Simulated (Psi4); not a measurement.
# NO (nitric oxide) at UBLYP/def2-TZVPPD

What is the energy change on altering one bond length of NO (nitric oxide) at UBLYP/def2-TZVPPD? The job is set up through a Python script.

Program for the calculation: Psi4 1.11.

4 further runs of the same task are left out: 4 that didn't finish.

**Experimental background.**

NIST CCCBDB quotes, for the gas: dipole moment 0.15 D.

The results are compared with them further down.

## Step 1: Starting point

The species is NO (2 atoms), meant as a doublet with charge 0. As SMILES, `[N]=O`. The shape is that of a PBE0-D4/def2-TZVP optimisation.

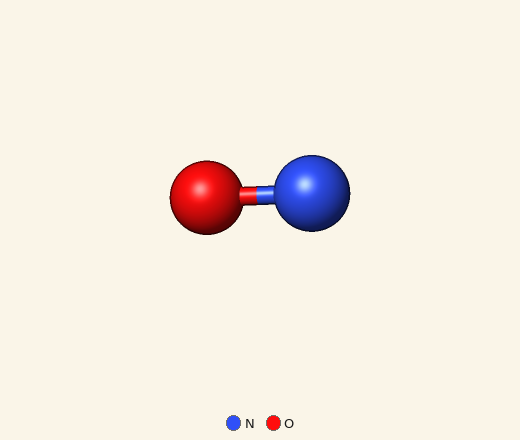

Viewed from a chosen angle; nitrogen blue, oxygen red.

## Step 2: A single-point energy at UBLYP/def2-TZVPPD

Contents of no.xyz:

```xyz
2
NO
N     -0.483620     0.177030    -0.243990
O      0.483620    -0.177030     0.243990
```

Contents of calc.py:

```python
import psi4

psi4.set_memory(2200000000)
psi4.set_num_threads(1)
psi4.core.set_output_file('psi4.out', False)

with open('no.xyz') as f:
    atoms = ''.join(f.readlines()[2:])
molecule = psi4.geometry('0 2\n' + atoms + 'symmetry c1\nno_reorient\nno_com')

options = {'reference': 'uks', 'puream': True, 'e_convergence': 1e-09, 'd_convergence': 1e-08, 'scf_type': 'pk', 'dft_radial_points': 99, 'dft_spherical_points': 590, 'maxiter': 100}
psi4.set_options(options)

result, w = psi4.energy('blyp/def2-TZVPPD', return_wfn=True)
print(f'blyp/def2-TZVPPD energy: {result:.10f} Eh')
```

Command:

```sh
python calc.py
```

psi4.out:

```text
[...]
  Running in c1 symmetry.
[...]
  Nuclear repulsion =   26.000310596404553
[...]
  Multiplicity = 2
[...]
  Nalpha       = 8
  Nbeta        = 7
[...]
    Number of basis functions: 77
[...]
   @UKS iter   1:  -129.88475664420423   -2.26425e-01   4.97179e-03 DIIS/ADIIS
[...]
   @UKS iter  11:  -129.93981344996016   -1.25056e-12   1.63817e-09 DIIS
[...]
   @S^2 Observed:                7.520734180E-01
[...]
    Orbital Energies [Eh]
    ---------------------
    Alpha Occupied:
       1A    -18.912591     2A    -14.138302     3A     -1.156568
       4A     -0.613119     5A     -0.474673     6A     -0.471165
       7A     -0.429429     8A     -0.160089
    Alpha Virtual:
       9A     -0.147180    10A      0.029325    11A      0.057621
      12A      0.057976    13A      0.058070    14A      0.125554
      15A      0.249305    16A      0.250032    17A      0.280733
      18A      0.285421    19A      0.309730    20A      0.336775
      21A      0.393696    22A      0.395529    23A      0.398145
      24A      0.434899    25A      0.435876    26A      0.440344
[...]
  @UKS Final Energy:  -129.93981344996016
   => Energetics <=
    Nuclear Repulsion Energy =             26.0003105964045531
    One-Electron Energy =                -228.4131534531326224
    Two-Electron Energy =                  87.8409492715715885
    DFT Exchange-Correlation Energy =     -15.3679198648036692
    Empirical Dispersion Energy =           0.0000000000000000
    VV10 Nonlocal Energy =                  0.0000000000000000
    Total Energy =                       -129.9398134499601554
[...]
 Multipole Moments:
 ------------------------------------------------------------------------------------
     Multipole            Electronic (a.u.)      Nuclear  (a.u.)        Total (a.u.)
 ------------------------------------------------------------------------------------
 L = 1.  Multiply by 2.5417464519 to convert [e a0] to [Debye]
 Dipole X            :         -0.8380028            0.9139093            0.0759066
 Dipole Y            :          0.3067525           -0.3345382           -0.0277858
 Dipole Z            :         -0.4227788            0.4610743            0.0382955
 Magnitude           :                                                    0.0894450
[...]
```

The script printed:

```text
blyp/def2-TZVPPD energy: -129.9398134500 Eh
```

Wall time 14 s (1 thread of Intel Xeon at 2.50GHz (Skylake/Cascade Lake), shared host); peak memory 0.51 GiB.

## Step 3: The distorted shape, same level

Contents of no.xyz:

```xyz
2
NO
N     -1.257450     0.460292    -0.634393
O      0.483620    -0.177030     0.243990
```

Contents of job.py:

```python
import psi4

psi4.set_memory('2200 MB')
psi4.set_num_threads(1)
psi4.core.set_output_file('output.dat', False)

with open('no.xyz') as f:
    atoms = ''.join(f.readlines()[2:])
mol = psi4.geometry('0 2\n' + atoms + 'symmetry c1')

options = {'reference': 'uks', 'puream': True, 'e_convergence': 1e-09, 'd_convergence': 1e-08, 'scf_type': 'pk', 'dft_radial_points': 99, 'dft_spherical_points': 590, 'maxiter': 100}
psi4.set_options(options)

E = psi4.energy('blyp/def2-TZVPPD')
print('E =', round(E, 9))
```

Command:

```sh
python job.py
```

output.dat:

```text
[...]
  Running in c1 symmetry.
[...]
  Nuclear repulsion =   14.444302054149071
[...]
  Multiplicity = 2
[...]
  Nalpha       = 8
  Nbeta        = 7
[...]
    Number of basis functions: 77
[...]
   @UKS iter   1:  -129.14591503080996   -1.94276e-01   1.40374e-02 ADIIS/DIIS
[...]
   @UKS iter  18:  -129.71675818418549   -5.85771e-11   9.69581e-09 DIIS
[...]
   @S^2 Observed:                1.933453822E+00
[...]
    Orbital Energies [Eh]
    ---------------------
    Alpha Occupied:
       1A    -18.867961     2A    -14.187802     3A     -0.812252
       4A     -0.734430     5A     -0.350502     6A     -0.335699
       7A     -0.335165     8A     -0.264187
    Alpha Virtual:
       9A     -0.232596    10A     -0.201248    11A      0.030036
      12A      0.070524    13A      0.073724    14A      0.078201
      15A      0.121303    16A      0.252112    17A      0.252632
      18A      0.261578    19A      0.261810    20A      0.299076
      21A      0.328889    22A      0.331461    23A      0.392714
      24A      0.396016    25A      0.432452    26A      0.472296
[...]
  @UKS Final Energy:  -129.71675818418549
   => Energetics <=
    Nuclear Repulsion Energy =             14.4443020541490714
    One-Electron Energy =                -205.9229847232704174
    Two-Electron Energy =                  76.9248944699972981
    DFT Exchange-Correlation Energy =     -15.1629699850614266
    Empirical Dispersion Energy =           0.0000000000000000
    VV10 Nonlocal Energy =                  0.0000000000000000
    Total Energy =                       -129.7167581841854940
[...]
 Multipole Moments:
 ------------------------------------------------------------------------------------
     Multipole            Electronic (a.u.)      Nuclear  (a.u.)        Total (a.u.)
 ------------------------------------------------------------------------------------
 L = 1.  Multiply by 2.5417464519 to convert [e a0] to [Debye]
 Dipole X            :         -0.0000000           -0.0000000           -0.0000000
 Dipole Y            :          0.0000000            0.0000000            0.0000000
 Dipole Z            :         -0.4179518            0.0077790           -0.4101729
 Magnitude           :                                                    0.4101729
[...]
```

The script printed:

```text
E = -129.716758184
```

Run time: 17 s. Hardware: 1 thread of Intel Xeon at 2.50GHz (Skylake/Cascade Lake), shared host; peak memory 0.51 GiB.

## Step 4: What came out

Level: UBLYP/def2-TZVPPD.

| quantity | value |
| --- | --- |
| first shape: total energy | -129.93981 Eh |
| first shape: dipole moment | 0.23 D |
| first shape: HOMO energy (highest over α and β) | -4.36 eV |
| first shape: LUMO energy (lowest over α and β) | -4.00 eV |
| first shape: ⟨S²⟩ | 0.752 |
| distorted shape: total energy | -129.71676 Eh |
| distorted shape: dipole moment | 1.04 D |
| distorted shape: HOMO energy (highest over α and β) | -7.19 eV |
| distorted shape: LUMO energy (lowest over α and β) | -6.33 eV |
| distorted shape: ⟨S²⟩ | 1.933 |
| energy change with the N1–O2 bond stretched from 1.140 to 2.052 Å | 6.070 eV |

In words: With the N1–O2 bond stretched from 1.140 to 2.052 Å the energy rises by 6.07 eV (586 kJ/mol). The first shape isn't relaxed at this level, so the change isn't measured from a minimum. The measured dipole moment is 0.15 D (NIST CCCBDB); the computed value is 0.08 D (52 %) too high. ⟨S²⟩ (distorted shape) is 1.93 where a pure doublet has 0.75: the reference is spin-contaminated.
